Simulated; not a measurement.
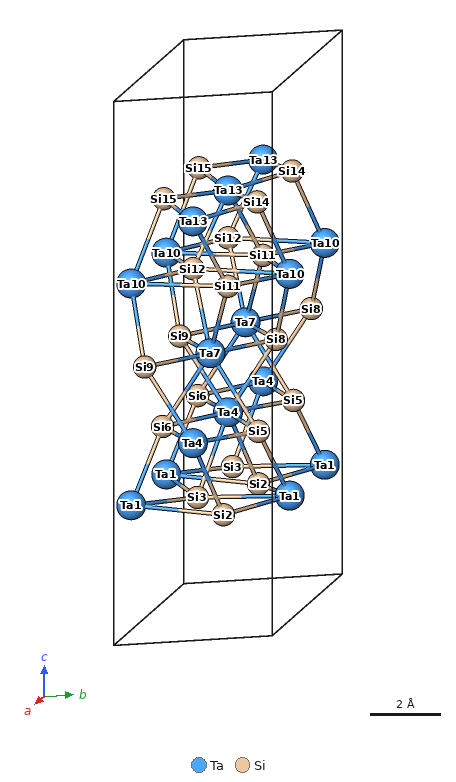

**Figure 1.** The structure as given in the input (ball-and-stick view of the 2 × 1 repeat of the cell, with the vacuum cut short, seen slightly off an axis; atoms are numbered from 1 in the order of the input).

**Single-point calculation, with input and output: TaSi2**

System: TaSi2 (slab, 15 atoms in the cell).
Method: DFT, PBE, plane waves, norm-conserving potentials, no spin polarisation.

The structure derives from an entry of the Crystallography Open Database. Figures and captions count atoms from 1; the log counts them from 0 in places.

### Input
```yaml
crystal:
  lattice:
    - [4.8056401717, 0.0, 0.0]
    - [-2.4028200859, 4.1618064701, 0.0]
    - [0.0, 0.0, 23.7962253692]
  atoms:
    - { symbol: Ta, position: [0.5, 0.0, 0.3180485198] }
    - { symbol: Si, position: [0.8285535765, 0.6546252273, 0.3110782103] }
    - { symbol: Si, position: [0.1714464235, 0.3453747727, 0.3110782103] }
    - { symbol: Ta, position: [0.0, 0.5, 0.4079727698] }
    - { symbol: Si, position: [0.685438855, 0.8432133459, 0.4064400079] }
    - { symbol: Si, position: [0.314561145, 0.1567866541, 0.4064400079] }
    - { symbol: Ta, position: [0.5, 0.5, 0.5000000147] }
    - { symbol: Si, position: [0.1602294367, 0.8397704855, 0.499999987] }
    - { symbol: Si, position: [0.8397705633, 0.1602295145, 0.499999987] }
    - { symbol: Ta, position: [0.5, 0.0, 0.5920272] }
    - { symbol: Si, position: [0.8432133496, 0.6854388698, 0.5935600202] }
    - { symbol: Si, position: [0.1567866504, 0.3145611302, 0.5935600202] }
    - { symbol: Ta, position: [0.0, 0.5, 0.6819515047] }
    - { symbol: Si, position: [0.6546251745, 0.8285535542, 0.6889217702] }
    - { symbol: Si, position: [0.3453748255, 0.1714464458, 0.6889217702] }
kpoints:
  mp_grid: { grid: [9, 9, 1] }
hamiltonian:
  xc: pbe
  pseudopotentials: { kind: nc, accuracy: standard }
scf:
  occupations: { method: gaussian, width: 0.1 }
output:
  forces: true
  eigenvalues: true
efield:
  axis: 3
  dipole_correction: true
  ramp_width: 0.04
```

Command:
```bash
dft run input.yaml --threads 2 --pin off --max-ram 5120MiB --backend cpu --events-out ev --progress --plain --runs-dir out
```

### What the program printed
```
Engine: dft, x86_64-unknown-linux-gnu
Pseudopotentials: kind: nc
Pseudopotential: Ta, nc, valence charge 13, recommended cutoff 789.130201 eV (normal), Ta.nc.paw (PseudoDojo's, or run here from an input of PseudoDojo's; its table is named by hamiltonian.pseudopotentials.accuracy)
Pseudopotential: Si, nc, valence charge 4, recommended cutoff 489.804952 eV (normal), Si.nc.paw (PseudoDojo's, or run here from an input of PseudoDojo's; its table is named by hamiltonian.pseudopotentials.accuracy)
Functional definition: PBE
  parameter kappa = 0.804
  parameter beta = 0.06672455060314922
  exchange = pbe_x(kappa = kappa, mu = beta*pi^2/3)
  correlation = pbe_c(beta = beta)
Crystal: 15 atoms, lattice volume = 475.928 Å³
Basis set: ecut = 789.130201 eV, 23701 PW (Γ), exchange–correlation on 90×90×450 points (8 copies of the dense FFT grid, shifted against one another)
Bands: 68, of which v1, the nominal top of the filled ones, is band 53 counted from 1 (52 counted from 0)
Symmetry: 2 space group operations
k-points: 41 of 81
Non-local potential: Ta, projectors of the file, l = 0: 2, l = 1: 2, l = 2: 2, l = 3: 2
Non-local potential: Si, projectors of the file, l = 0: 2, l = 1: 2, l = 2: 2
Initial density: superposition of atomic densities (neutral atoms: chi_scale 0, normalization atom)
Initial wavefunctions: pseudopotential atomic-orbital guess
Functional: x = pbe(κ = 0.804, μ = 0.2195149727645171), c = pbe(β = 0.06672455060314922)
SCF iter   1: F=—  HF=-10014.017656 eV  |F-HF|=—  |Δ(HF+E_count)|=         —  Δρ=3.02e-2  dr2=3.18e1  ethr=3.10e-3  p=-0.000 e·Å  D=-4.99e-13 V/Å  ΔV_dip=0.00 eV  dr2_dipole=9.35e-12  V_vac-E_F(+/−)=7.05/7.05 eV  ⟨swp⟩=11.5  Hψ=17212  notcnv=0  defer=2
efield: sawtooth ramp at fractional position 0.9800 (placed from the atoms, in the widest stretch of the axis that holds none; the zero of the levels goes with the place), width 0.0400; the density the first Hamiltonian is built on has a dipole p = -0.000 e·Å; the dipole correction subtracts the counter field D = -4.99e-13 V/Å, which shifts the + side's vacuum level by +0.00 eV against the − side's; the planar-averaged density in the ramp window peaks in size at 1.3e-7 e/Å³
preconditioner: auto → LDOS  [metal: Δε(μ)=0.015 eV  Ē_g=6.847 eV  σ=0.100 eV  W_gap=0.08  n_scr=82 (ndim 8)  ℏωp=13.7 eV  f_vac=0.441  D(μ)=8.85/eV (n_scr^D=54)  β→1.0]
SCF iter   2: F=—  HF=-10010.533912 eV  |F-HF|=—  |Δ(HF+E_count)|=    3.48e0  Δρ=7.35e-3  dr2=4.50e-1  ethr=3.10e-3  p=0.000 e·Å  D=1.60e-4 V/Å  ΔV_dip=-0.00 eV  dr2_dipole=7.34e-5  V_vac-E_F(+/−)=4.30/4.30 eV  ⟨swp⟩=4.1  Hψ=6076  notcnv=0  defer=338
SCF iter   3: F=—  HF=-10010.477244 eV  |F-HF|=—  |Δ(HF+E_count)|=   5.67e-2  Δρ=2.09e-3  dr2=2.72e-2  ethr=4.28e-4  p=0.000 e·Å  D=3.54e-5 V/Å  ΔV_dip=-0.00 eV  dr2_dipole=1.14e-9  V_vac-E_F(+/−)=4.25/4.25 eV  ⟨swp⟩=3.1  Hψ=5496  notcnv=0  defer=334
SCF iter   4: F=—  HF=-10010.474515 eV  |F-HF|=—  |Δ(HF+E_count)|=   2.73e-3  Δρ=5.38e-4  dr2=2.99e-3  ethr=2.59e-5  p=0.000 e·Å  D=6.99e-6 V/Å  ΔV_dip=-0.00 eV  dr2_dipole=3.10e-9  V_vac-E_F(+/−)=4.20/4.20 eV  ⟨swp⟩=2.8  Hψ=4714  notcnv=0  defer=334
SCF iter   5: F=—  HF=-10010.474359 eV  |F-HF|=—  |Δ(HF+E_count)|=   1.56e-4  Δρ=1.65e-4  dr2=3.16e-4  ethr=2.85e-6  p=0.000 e·Å  D=6.25e-8 V/Å  ΔV_dip=-0.00 eV  dr2_dipole=3.91e-9  V_vac-E_F(+/−)=4.20/4.20 eV  ⟨swp⟩=2.2  Hψ=3551  notcnv=0  defer=334
SCF iter   6: F=—  HF=-10010.474325 eV  |F-HF|=—  |Δ(HF+E_count)|=   3.46e-5  Δρ=3.49e-5  dr2=3.42e-5  ethr=3.01e-7  p=-0.000 e·Å  D=-1.18e-7 V/Å  ΔV_dip=0.00 eV  dr2_dipole=9.62e-11  V_vac-E_F(+/−)=4.19/4.19 eV  ⟨swp⟩=2.2  Hψ=3790  notcnv=0  defer=334
SCF iter   7: F=—  HF=-10010.473866 eV  |F-HF|=—  |Δ(HF+E_count)|=   4.59e-4  Δρ=7.20e-6  dr2=3.15e-7  ethr=3.26e-8  p=-0.000 e·Å  D=-1.71e-7 V/Å  ΔV_dip=0.00 eV  dr2_dipole=3.46e-11  V_vac-E_F(+/−)=4.19/4.19 eV  ⟨swp⟩=2.2  Hψ=3951  notcnv=0  defer=334
SCF iter   8: F=-10010.473866 eV  HF=-10010.473866 eV  |F-HF|=6.60e-9  |Δ(HF+E_count)|=   1.54e-7  Δρ=1.43e-6  dr2=1.27e-8  ethr=9.52e-11  p=-0.000 e·Å  D=-1.68e-9 V/Å  ΔV_dip=0.00 eV  dr2_dipole=4.69e-14  V_vac-E_F(+/−)=4.19/4.19 eV  ⟨swp⟩=26.9  Hψ=23810  notcnv=0
SCF 1 converged in 8 iterations: F = -10010.473866 eV  dr2 = 1.27e-8
```

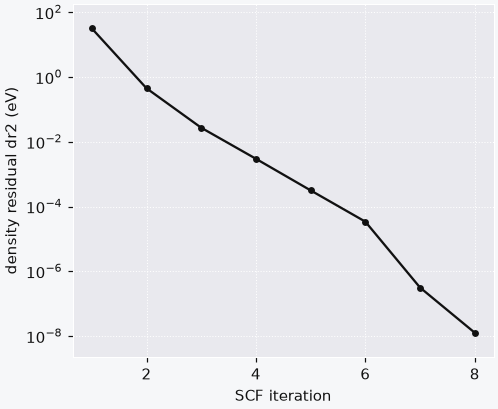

**Figure 2.** Convergence of the self-consistent field: density residual dr2 against the SCF iteration. The residual falls at every step.

```
SCF converged after 8 iterations
Free energy (F): -10010.473866 eV
Harris-Foulkes:  -10010.473866 eV  (|F-HF|=6.60e-9)
Internal energy: -10010.406922 eV  (E = F + TS)
E sigma→0 (E₀):  -10010.440394 eV
Entropy (-TS):   -0.066944 eV (-4.463 meV/atom)
Fermi energy:    4.618303 eV
Dipole field:    D = -0.000000 V/Å  (p = -0.000001 e·Å, saw-weighted, corrected)
Work function:   Φ+ = 4.1946 eV   Φ− = 4.1946 eV
Levels:          The Fermi level and band energies are counted from a zero that moves with the ramp; work functions are not
--- Per-component energies (eV) ---
  E_band       = -1505.770693
  E_kinetic    = 2760.977805
  E_local      = -63481.034287  (includes V_loc(G=0)·N_el)
  E_nonlocal   = 780.864188
  E_hartree    = 30134.929772
  E_xc         = -2441.260713
  E_vxc        = -1836.457270  (∫ρ·V_xc dr)
  E_efield     = 0.000000  (sawtooth field / dipole correction)
  E_vefield    = 0.000000  (∫n·V_field dr)
  E_ewald      = 22235.116313
  E_smearing   = -0.066944  (= −TS)
  E_closure    = 0.000000  (closes the sum)
  Σ components = -10010.473866   (vs F -10010.473866, Δ=0.00e0)
--- Forces (eV/Å), atoms counted from 1 ---
  atom   1  Ta     0.00000000     0.00000000    -0.00844185
  atom   2  Si    -0.00717592     0.00597580    -0.00888821
  atom   3  Si     0.00717592    -0.00597580    -0.00888821
  atom   4  Ta     0.00000000     0.00000000     0.02450514
  atom   5  Si     0.00897411    -0.00916680     0.00806172
  atom   6  Si    -0.00897411     0.00916680     0.00806172
  atom   7  Ta     0.00000000     0.00000000    -0.00000118
  atom   8  Si     0.00334616    -0.00193056     0.00000330
  atom   9  Si    -0.00334616     0.00193056     0.00000330
  atom  10  Ta     0.00000000     0.00000000    -0.02450243
  atom  11  Si    -0.01242480     0.00318851    -0.00806598
  atom  12  Si     0.01242480    -0.00318851    -0.00806598
  atom  13  Ta     0.00000000     0.00000000     0.00843911
  atom  14  Si     0.00876311    -0.00322497     0.00889002
  atom  15  Si    -0.00876311     0.00322497     0.00889002
  max |Σ_I F_I| component: 4.90e-7 eV/Å
--- Band table (eV; the first three rows and the last of 41) ---
  k-point 0: bands = ["-63.2048", "-63.2048", "-63.0707", "-63.0615", "-63.0564", "-29.8922", "-29.8917", "-29.7037", "-29.6965", "-29.6826", "-29.6557", "-29.6537", "-29.6289", "-29.6229", "-29.6076", "-29.5552", "-29.5491", "-29.5444", "-29.5354", "-29.5040", "-8.0851", "-7.1742", "-5.9947", "-4.7295", "-3.5814", "-1.3768", "-1.3467", "-0.9024", "-0.7796", "-0.7331", "-0.6814", "-0.2468", "-0.2364", "0.3295", "0.3566", "0.3788", "0.5152", "0.5767", "1.1462", "1.3129", "1.9386", "2.3373", "2.3804", "2.5912", "2.6706", "2.6995", "2.7495", "2.9402", "2.9973", "3.1912", "4.5389", "4.6475", "4.7322", "5.0051", "5.0126", "5.2446", "5.2656", "5.9362", "6.0485", "7.7797", "7.8064", "7.9682", "8.2043", "8.2368", "8.4265", "8.4284", "8.6567", "8.7103"]
  k-point 1: bands = ["-63.2048", "-63.2048", "-63.0705", "-63.0616", "-63.0566", "-29.8934", "-29.8929", "-29.7167", "-29.6876", "-29.6781", "-29.6583", "-29.6533", "-29.6343", "-29.6260", "-29.6000", "-29.5599", "-29.5499", "-29.5380", "-29.5338", "-29.5052", "-7.9680", "-7.0627", "-5.8893", "-4.6426", "-3.4977", "-2.2966", "-1.8689", "-1.3593", "-1.0657", "-0.7576", "-0.3500", "-0.1088", "-0.0105", "0.2269", "0.4686", "0.6523", "0.8463", "1.0218", "1.3618", "1.6468", "2.1036", "2.2483", "2.3874", "2.4562", "2.5381", "2.6859", "2.7510", "2.8313", "3.0308", "3.3043", "4.4876", "4.6013", "4.6634", "4.7081", "4.8690", "4.9771", "5.1275", "5.8904", "6.0109", "7.3420", "7.5403", "7.9104", "8.1090", "8.1279", "8.3301", "8.4295", "8.4806", "8.5246"]
  k-point 2: bands = ["-63.2047", "-63.2047", "-63.0699", "-63.0616", "-63.0572", "-29.8964", "-29.8960", "-29.7276", "-29.6946", "-29.6675", "-29.6629", "-29.6481", "-29.6396", "-29.6296", "-29.5897", "-29.5645", "-29.5534", "-29.5387", "-29.5230", "-29.5059", "-7.6254", "-6.7363", "-5.5840", "-4.4181", "-3.3496", "-3.2432", "-2.7569", "-2.1671", "-1.3657", "-1.2500", "-0.6940", "-0.0685", "0.1947", "0.5514", "0.5990", "1.2219", "1.3382", "1.4813", "1.7018", "1.8473", "1.9725", "2.3463", "2.4098", "2.4834", "2.6317", "2.7138", "2.8643", "2.9308", "3.0535", "3.3940", "4.1082", "4.3660", "4.5777", "4.6706", "4.7055", "4.8911", "5.1745", "5.6652", "5.8649", "6.5208", "7.3011", "7.4921", "7.7567", "8.0707", "8.1206", "8.4628", "8.5933", "8.6783"]
  k-point 40: bands = ["-63.2046", "-63.2046", "-63.0686", "-63.0617", "-63.0586", "-29.8998", "-29.8994", "-29.7306", "-29.7143", "-29.6861", "-29.6530", "-29.6451", "-29.6356", "-29.6204", "-29.5849", "-29.5658", "-29.5610", "-29.5429", "-29.5215", "-29.4944", "-6.6930", "-5.8411", "-4.9900", "-4.6702", "-4.1927", "-3.5093", "-3.2869", "-2.9817", "-2.2379", "-1.9093", "-0.9013", "-0.4199", "-0.0341", "0.3881", "0.7921", "0.9823", "1.2027", "1.3614", "1.5990", "2.0751", "2.2366", "2.4021", "2.5777", "2.6350", "2.7788", "3.1049", "3.2852", "3.3219", "3.5437", "3.8697", "4.1548", "4.3230", "4.5556", "4.6913", "5.2319", "5.6616", "5.7889", "6.1851", "6.2989", "6.5536", "6.8983", "7.3629", "7.5539", "7.6229", "7.8605", "7.9436", "8.1916", "8.3181"]
```

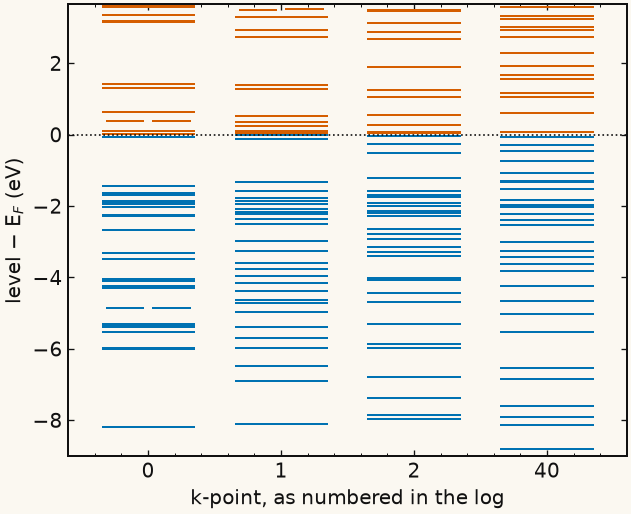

**Figure 3.** Kohn–Sham levels near the Fermi level (dotted) at the few k-points that the log prints; levels within 0.02 eV of each other stand side by side. The system is metallic on the full mesh.

### Summary

| quantity | value |
| --- | --- |
| outcome | converged |
| electrons treated | 105 |
| free energy | −10010.4739 eV |
| Fermi energy | 4.618 eV |
| gap on the k-point mesh | none (metallic) |
| largest force (length of the vector) | 0.025 eV/Å |
| hardware | 2 threads of AMD EPYC (Zen 3), 32 GiB of memory available, shared host |
| wall time | 2.8 min (CPU time 5.6 min) |
| peak memory | 2.4 GiB |

Settings chosen away from the usual ones: hamiltonian.pseudopotentials set to {"kind": "nc", "accuracy": "standard"}; basis.ecutwfc removed. Spin–orbit coupling is left out, which matters for Ta.
